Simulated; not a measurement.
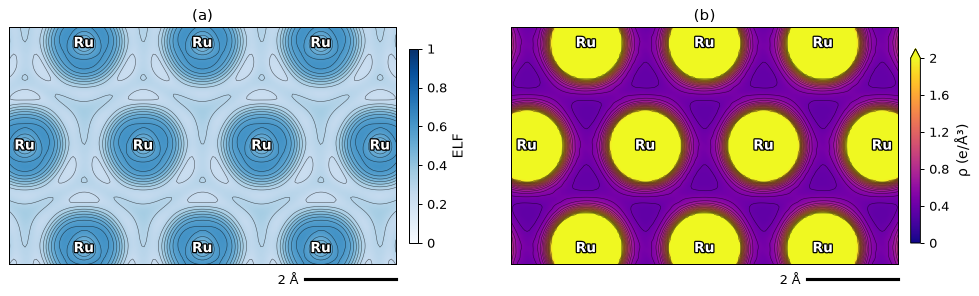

Ru. (a) electron localisation function; (b) valence electron density on the (001) plane of the conventional cell.

Space group P6₃/mmc; computed pressure about 48 GPa in this cell; computed without spin polarisation; PAW files of the earlier set (soft_1).

Method: DFT PBEsol, scalar-relativistic, plane waves, PAW.

The density is the valence pseudo-density of a PAW calculation; it isn't the true density close to the nuclei.

Read the bonding off the picture.

- The section cuts through Ru sites.
- Ru–Ru (2.61 Å): ρ is about 0.46 e/Å³ halfway; the ELF is about 0.30 at the midpoint: no localised pair shows between them.
- Between the atoms the lowest density in this plane is 0.35 e/Å³.
- The features right at Ru lie inside the PAW spheres, where the map follows smoothed inner orbitals and isn't to be read closely.

Time and hardware: the PBEsol single point behind this (2 atoms in its input) needed 2.3 s (wall time) on one thread of AMD EPYC 9R45 (Zen 5), with a peak memory of 0.43 GiB. The host was shared, so the time is rough. The program was a development build.
